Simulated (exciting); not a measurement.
# The N K edge of BN: the core exciton

BN, tetragonal, space group P4₂/mnm (No. 136), a = 4.424 Å and c = 2.550 Å. The absorbing N atom has four B at 1.54 to 1.60 Å as nearest neighbours. The all-electron program exciting solved the Bethe–Salpeter equation for the N K edge on LDA bands, with 19 empty bands on 3 × 3 × 6 k-points and a Lorentzian half width of 0.45 eV. The curves differ in how much of the interaction between the excited electron and the core hole they keep.

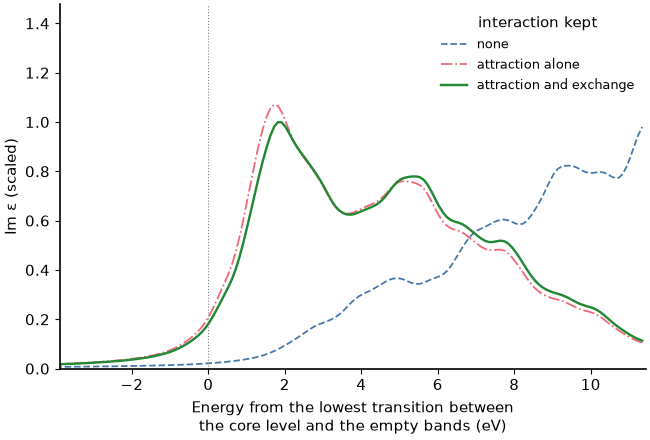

In the range drawn the curve without any interaction is highest at the end of the range, the one with the full interaction at 1.9 eV. Of the absorption drawn, the part below 3 eV rises from 6 to 35 %: the attraction between the electron and the hole moves weight down. The first bright line lies 0.4 eV below the plot's zero: there the electron is bound to the core hole, though the broadening merges the line with its neighbours. On 54 k-points such energies aren't converged. The exchange part pushes the other way: without it the part below 3 eV would be 38 %. Fine structure above the first lines is partly a ripple of the mesh. Absolute edge energies aren't given, since Kohn–Sham levels miss them by far. BN normally takes another structure (P6₃/mmc).

Unless a measurement is named, the values are calculated.

Measured cost of this study's runs, whether or not they are used above (exciting, LDA, LAPW, BN, 8 atoms), on shared hosts:

| run | k-mesh | empty bands | hardware | runs | wall time |
| --- | --- | --- | --- | --- | --- |
| SCF | 4×4×6 | – | 4 MPI ranks of Arm Neoverse V2 | 2 | 50 to 57 s each |
| core-level BSE | 3×3×6 | 19 | 4 MPI ranks of Arm Neoverse V2 | 1 | 6.3 min |
| independent-particle core spectrum, from stored matrix elements | 3×3×6 | 19 | 4 threads of Arm Neoverse V2 | 1 | 1.5 s |
| core-level BSE without exchange, from stored matrix elements | 3×3×6 | 19 | 4 threads of Arm Neoverse V2 | 1 | 6 s |

Each time is that of one step. Some steps read the files of earlier runs, which need not all be listed here.
